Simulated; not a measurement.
# Run report: HfB2, field-gradient calculation

The run: field-gradient calculation of HfB2 (P6/mmm, 3 atoms in the cell). Method and program: DFT, PBE, plane waves, PAW, no spin polarisation.

The structure derives from an entry of the Crystallography Open Database.

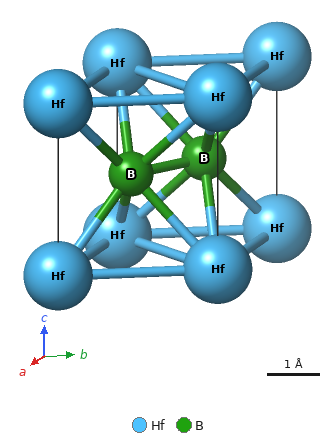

Fig. 1: The structure (ball-and-stick view of the cell of the calculation, seen slightly off an axis).

**The input**
```yaml
crystal:
  lattice:
    - [3.14, 0.0, 0.0]
    - [-1.57, 2.7193197679, 0.0]
    - [0.0, 0.0, 3.48]
  atoms:
    - { symbol: Hf, position: [0.0, 0.0, 0.0] }
    - { symbol: B, position: [0.3333333333, 0.6666666667, 0.5] }
    - { symbol: B, position: [0.6666666667, 0.3333333333, 0.5] }
kpoints:
  mp_grid: { grid: [17, 17, 13] }
scf:
  occupations: { method: tetrahedron }
  initial_density: { chi_scale: 0.3 }
hamiltonian:
  xc: pbe
  pseudopotentials: { kind: paw }
output:
  forces: true
  stress: true
  populations: true
  efg:
    quadrupole_moments_barn: { Hf: 3.365, B: 0.04059 }
    contact_densities: true
  write_density: true
  write_potential: true
  elf: true
  volumetric_format: npy
```

Launched with:
```bash
dft run input.yaml --threads 4 --pin off --max-ram 10240MiB --backend cpu --events-out ev --progress --plain --runs-dir out
```

**Output**
```
Warning: output.forces, output.stress, relax.cell or npt_langevin: where a Kohn–Sham band that disperses or a degenerate level is filled in part under the method tetrahedron, the forces or the stress that this run publishes need not agree with its energy (scf.occupations.method in the input reference, under Limitations); prefer a smearing scheme for the forces or the stress
Hf: output.efg is read without spin–orbit coupling, which moves field gradients at and beside such atoms by some per cent and up to a factor of two; PAW files take it under magnetization.noncollinear and magnetization.spin_orbit
Engine: dft, x86_64-unknown-linux-gnu
Pseudopotentials: kind: paw
Pseudopotential: Hf, paw, valence charge 26, recommended cutoff 420 eV (normal), Hf.paw
Pseudopotential: B, paw, valence charge 3, recommended cutoff 420 eV (normal), B.paw
Functional definition: PBE
  parameter kappa = 0.804
  parameter beta = 0.06672455060314922
  exchange = pbe_x(kappa = kappa, mu = beta*pi^2/3)
  correlation = pbe_c(beta = beta)
Crystal: 3 atoms, lattice volume = 29.715 Å³
Basis set: ecut = 420 eV, 563 PW (Γ), exchange–correlation on 48×48×48 points (8 copies of the dense FFT grid, shifted against one another)
Bands: 20, of which v1, the nominal top of the filled ones, is band 16 counted from 1 (15 counted from 0)
Symmetry: 24 space group operations
Space group: P6/mmm (ITA 191), of the structure as read, at distance tolerance 3.1e-5 Å
k-points: 231 of 3757
Non-local potential: Hf, projectors of the file, l = 0: 3, l = 1: 2, l = 2: 2, l = 3: 3
Non-local potential: B, projectors of the file, l = 0: 2, l = 1: 2, l = 2: 1
PAW form: soft (Blöchl's): semilocal exchange-correlation on the pseudo side does not see the compensation charge
PAW one-centre angular grid: Hf, 590 points (default); XC on 64 Gauss nodes
PAW one-centre angular grid: B, 110 points (default); XC on 64 Gauss nodes
Initial density: superposition of atomic densities (chi_scale 0.3, normalization cell, long waves kept (reshape's long-wave potential 0.00 eV rms))
Initial wavefunctions: pseudopotential atomic-orbital guess
Functional: x = pbe(κ = 0.804, μ = 0.2195149727645171), c = pbe(β = 0.06672455060314922)
SCF iter   1: F=—  HF=-16036.407610 eV  |F-HF|=—  |Δ(HF+E_count)|=         —  Δρ=6.02e-2  dr2=4.03e-1  ethr=3.10e-3  ⟨swp⟩=3.9  Hψ=17956  notcnv=0
preconditioner: auto → none  [metal: no gap  n_scr=8 (ndim 8)  ℏωp=37.3 eV  f_vac=0.000  sad-step TF]
SCF iter   2: F=—  HF=-16036.278973 eV  |F-HF|=—  |Δ(HF+E_count)|=   1.29e-1  Δρ=3.27e-2  dr2=1.50e-1  ethr=1.26e-3  ⟨swp⟩=2.0  Hψ=7196  notcnv=0
SCF iter   3: F=—  HF=-16036.237285 eV  |F-HF|=—  |Δ(HF+E_count)|=   4.17e-2  Δρ=8.17e-3  dr2=3.27e-2  ethr=4.70e-4  ⟨swp⟩=2.1  Hψ=9159  notcnv=0  defer=2
SCF iter   4: F=—  HF=-16036.214549 eV  |F-HF|=—  |Δ(HF+E_count)|=   2.27e-2  Δρ=2.16e-3  dr2=9.23e-4  ethr=1.02e-4  ⟨swp⟩=2.4  Hψ=10349  notcnv=0  defer=2
SCF iter   5: F=—  HF=-16036.214685 eV  |F-HF|=—  |Δ(HF+E_count)|=   1.36e-4  Δρ=4.88e-4  dr2=1.05e-4  ethr=2.89e-6  ⟨swp⟩=2.1  Hψ=8819  notcnv=0  defer=2
SCF iter   6: F=—  HF=-16036.214662 eV  |F-HF|=—  |Δ(HF+E_count)|=   2.24e-5  Δρ=1.27e-4  dr2=7.14e-6  ethr=3.27e-7  ⟨swp⟩=2.8  Hψ=8640  notcnv=0  defer=2
SCF iter   7: F=—  HF=-16036.214678 eV  |F-HF|=—  |Δ(HF+E_count)|=   1.60e-5  Δρ=2.17e-5  dr2=5.97e-8  ethr=3.13e-10  ⟨swp⟩=6.5  Hψ=33621  notcnv=0
SCF iter   8: F=-16036.214678 eV  HF=-16036.214678 eV  |F-HF|=2.28e-9  |Δ(HF+E_count)|=   4.71e-8  Δρ=2.53e-6  dr2=1.98e-9  ethr=1.86e-10  ⟨swp⟩=7.0  Hψ=26664  notcnv=0
SCF 1 converged in 8 iterations: F = -16036.214678 eV  dr2 = 1.98e-9
  greatest PAW one-centre occupation: 0.998 electrons in one spin orbital (limit 2), on the Hf atom at site 0 (counted from 0), in its partial waves of l = 0
```

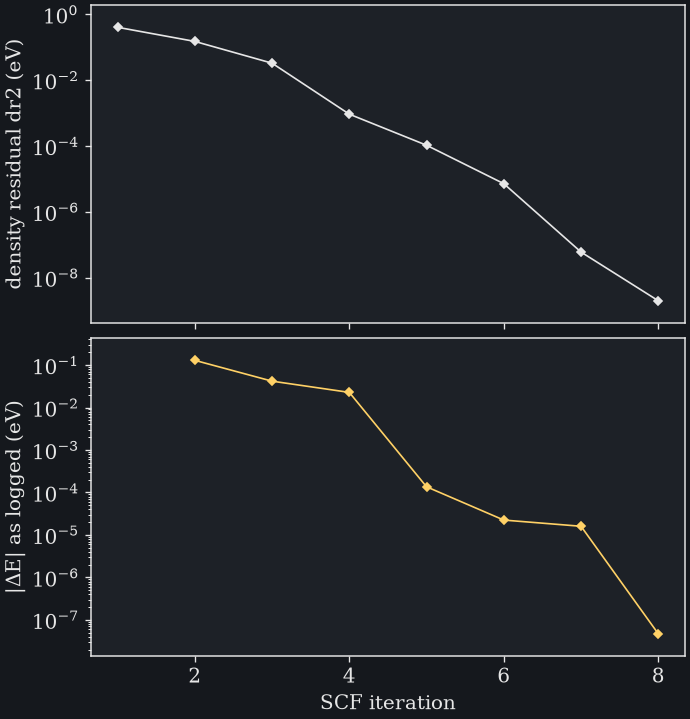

Fig. 2: Convergence of the self-consistent field: density residual dr2 and size of the energy change against the SCF iteration. The residual falls at every step.

```
SCF converged after 8 iterations
Stability not checked: this state was not tested for a lower state beside it, because cold or Methfessel-Paxton smearing, or corrected tetrahedra, fill the levels in a way that the test cannot read (fill_not_monotonic; see scf.lower_state_search)
Free energy (F): -16036.214678 eV
Harris-Foulkes:  -16036.214678 eV  (|F-HF|=2.28e-9)
Internal energy: -16036.214684 eV  (E = F + TS)
E sigma→0 (E₀):  -16036.214678 eV
Entropy (-TS):   0.000006 eV (0.002 meV/atom)
Fermi energy:    20.670687 eV
--- Per-component energies (eV) ---
  E_band       = 128.635729
  E_kinetic    = 525.976444
  E_local      = -5276.274223  (includes V_loc(G=0)·N_el)
  E_nonlocal   = -1221.811886
  E_hartree    = 2515.377415
  E_xc         = -367.036622
  E_vxc        = -346.333468  (∫ρ·V_xc dr)
  E_paw        = -7085.443234  (= ΣΔE_a)
  E_vpaw       = 1416.327572  (= ΣTr[D̂ρ^β])
  E_aug_tail   = -0.000008  (compensation charges beyond the density's cutoff)
  E_ewald      = -5127.002568
  E_smearing   = 0.000006  (= −TS)
  E_closure    = -0.000000  (closes the sum)
  Σ components = -16036.214678   (vs F -16036.214678, Δ=0.00e0)
--- Forces (eV/Å), atoms counted from 1 ---
  atom   1  Hf     0.00000000     0.00000000     0.00000000
  atom   2  B     -0.00000000    -0.00000000     0.00000000
  atom   3  B      0.00000000     0.00000000     0.00000000
  max |Σ_I F_I| component: 1.85e-17 eV/Å
--- Stress (GPa, compression-positive) ---
        1.384511       0.000000       0.000000
        0.000000       1.384511       0.000000
        0.000000       0.000000       1.230314
  P = ⅓ Tr σ = 1.3331 GPa (13.331 kbar)
--- PAW observables at the nuclei: V_zz in 10²¹ V/m², potentials from the cell's mean, atoms counted from 1 ---
  atom   1  Hf V_zz =   +10.654837   η = 0.0000   by run symmetry: allowed   C_q = +866.9344 MHz
            electrostatic potential = -14184.328851 V   contact ρ = 7528548.597825 e/Å³
  atom   2  B  V_zz =    +0.050292   η = 0.0000   by run symmetry: allowed   C_q = +0.0494 MHz
            electrostatic potential = -336.170686 V   contact ρ = 485.970068 e/Å³
  atom   3  B  V_zz =    +0.050292   η = 0.0000   by run symmetry: allowed   C_q = +0.0494 MHz
            electrostatic potential = -336.170686 V   contact ρ = 485.970068 e/Å³
--- Band table (eV; the first three rows and the last of 231) ---
  k-point 0: bands = ["-41.2731", "-10.1438", "-9.6575", "-9.6575", "6.7590", "8.7510", "8.7730", "8.7836", "8.7836", "8.7876", "8.7876", "8.8828", "17.4995", "17.5972", "17.5972", "17.7678", "24.5145", "24.5145", "25.1433", "25.1433"]
  k-point 1: bands = ["-41.2727", "-10.1600", "-9.6563", "-9.6563", "6.8527", "8.7500", "8.7729", "8.7848", "8.7848", "8.7864", "8.7864", "8.8828", "16.6435", "17.6581", "17.6581", "18.5902", "23.7743", "23.7743", "24.9393", "24.9393"]
  k-point 2: bands = ["-41.2716", "-10.2047", "-9.6531", "-9.6531", "7.1256", "8.7478", "8.7729", "8.7829", "8.7829", "8.7882", "8.7882", "8.8828", "15.6390", "17.8386", "17.8386", "19.5120", "22.8429", "22.8429", "24.3934", "24.3934"]
  k-point 230: bands = ["-41.2117", "-10.2194", "-10.1943", "-10.1020", "8.7583", "8.7679", "8.7786", "8.7792", "8.7821", "8.8026", "8.8565", "11.1464", "11.7003", "14.9767", "17.2481", "17.3921", "24.9985", "25.9792", "27.1578", "27.2219"]
--- Löwdin populations: 3 sites ---
  site symbol       q [e]
     0     Hf     25.3046
     1      B      3.3336
     2      B      3.3336
  spilling = 0.000883 (of n_electrons = 32.000000)
```

**File populations.tsv**
```
# site	symbol	l	j	q
# orbitals = lowdin
# n_electrons = 32.000000
# spilling = 0.000883
0	Hf	0_5S	-	1.935732
0	Hf	0_6S	-	0.349009
0	Hf	1_5P	-	5.982644
0	Hf	2_5D	-	3.048833
0	Hf	3_4F	-	13.988417
1	B	0_2S	-	0.699189
1	B	1_2P	-	2.634371
2	B	0_2S	-	0.699189
2	B	1_2P	-	2.634371
```

**File v_z.tsv**
```
# z_ang	v_es[eV]	v_tot[eV]
# format = dft-planar-average/11
# xc	pbe
# density_cutoff_ev	1680
# datasets	Hf=:simpson_from_first_knot:soft	B=:simpson_from_first_knot:soft
# lattice	3.140000000	0.000000000	0.000000000
# lattice	-1.570000000	2.719319768	0.000000000
# lattice	0.000000000	0.000000000	3.480000000
# sites	3
# site	72	0.000000000	0.000000000	0.000000000
# site	5	0.000000000	1.812879845	1.740000000
# site	5	1.570000000	0.906439923	1.740000000
0.000000	6.264651e0	-8.645075e0
0.145000	6.523112e0	-8.139089e0
0.290000	7.357558e0	-6.660868e0
0.435000	8.858700e0	-4.349566e0
0.580000	1.097982e1	-1.513712e0
0.725000	1.325612e1	1.290677e0
0.870000	1.499839e1	3.321050e0
1.015000	1.552086e1	3.824064e0
1.160000	1.415245e1	2.172073e0
1.305000	1.108716e1	-1.278293e0
1.450000	7.547265e0	-5.205874e0
1.595000	4.886383e0	-8.204213e0
1.740000	3.916707e0	-9.305470e0
1.885000	4.886383e0	-8.204213e0
2.030000	7.547265e0	-5.205874e0
2.175000	1.108716e1	-1.278293e0
2.320000	1.415245e1	2.172073e0
2.465000	1.552086e1	3.824064e0
2.610000	1.499839e1	3.321050e0
2.755000	1.325612e1	1.290677e0
2.900000	1.097982e1	-1.513712e0
3.045000	8.858700e0	-4.349566e0
3.190000	7.357558e0	-6.660868e0
3.335000	6.523112e0	-8.139089e0
```

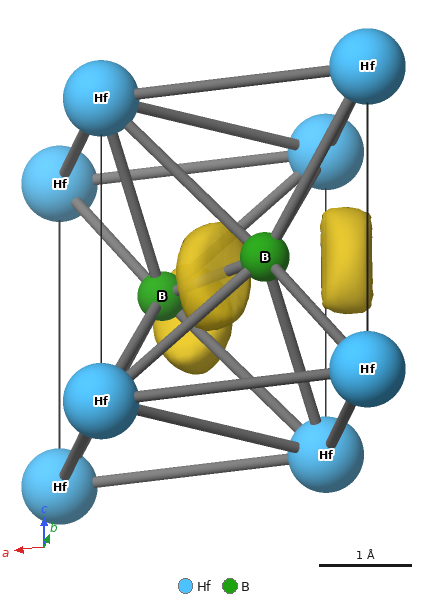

Fig. 3: Isosurface of the ELF at 0.75 (yellow), seen at an oblique angle. Core shells and regions of very low density are left out. Sticks mark near contacts. The outline is the cell set on symmetry axes. The ELF exceeds this value in three regions between bonded B–B atoms (shared pairs), counted in one cell of 3 atoms. Along the contacts the grid gives the following. Hf–B (2.51 Å): the ELF is about 0.15 at the midpoint. In a PAW calculation such maps are meaningful between the atoms, not at the nuclei.

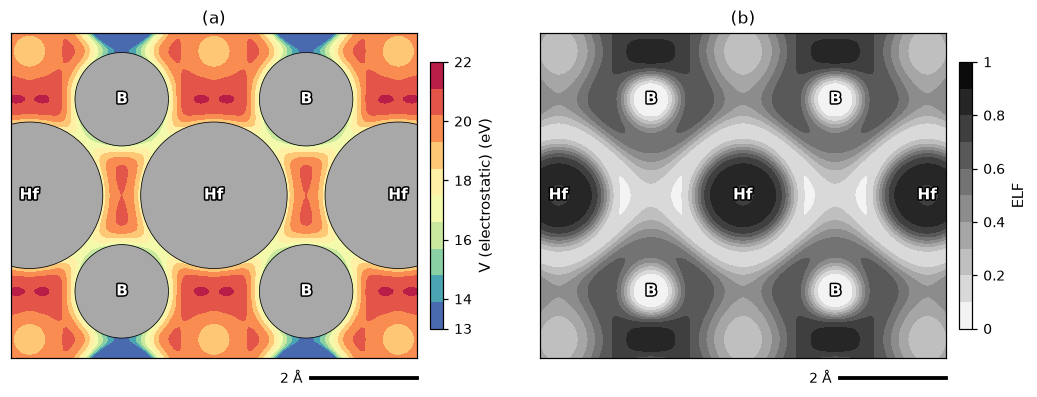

Fig. 4: (a) electrostatic potential energy of an electron; (b) ELF on the (110) plane of the conventional cell. Grey discs, where drawn, cover atomic cores. The section cuts through Hf and B sites. Hf–B (2.51 Å): the ELF is about 0.15 at the midpoint. The strong features right at Hf lie inside the PAW spheres (semicore, d or f shells) and say nothing about bonding. Outside the cores the potential energy rises away from the atoms and is highest about 1.5 Å from the nearest atoms; outside the discs it spans about 8 eV, and its zero is arbitrary.

**Results in brief**

```tsv
quantity	value
outcome	converged
space group (tolerance 0.01 Å)	P6/mmm (191)
electrons treated	32
free energy	−16036.2147 eV
Fermi energy	20.671 eV
pressure	1.33 GPa
field gradient V_zz (10²¹ V/m²)	Hf 10.65, B 0.0503, B 0.0503
largest force (length of the vector)	under 0.001 eV/Å
hardware	4 threads of Intel Xeon (Granite Rapids), 64 GiB of memory available, shared host
wall time	2.2 s (CPU time 6.5 s)
peak memory	0.5 GiB
```

**Remarks**

Settings chosen away from the usual ones: scf.initial_density.chi_scale = 0.3, scf.occupations.width = null, scf.occupations.method = "tetrahedron". The program warns: the field gradients leave out spin–orbit coupling; forces and stress from tetrahedron occupations may miss the slope of the energy. Spin–orbit coupling is left out, which matters for Hf.
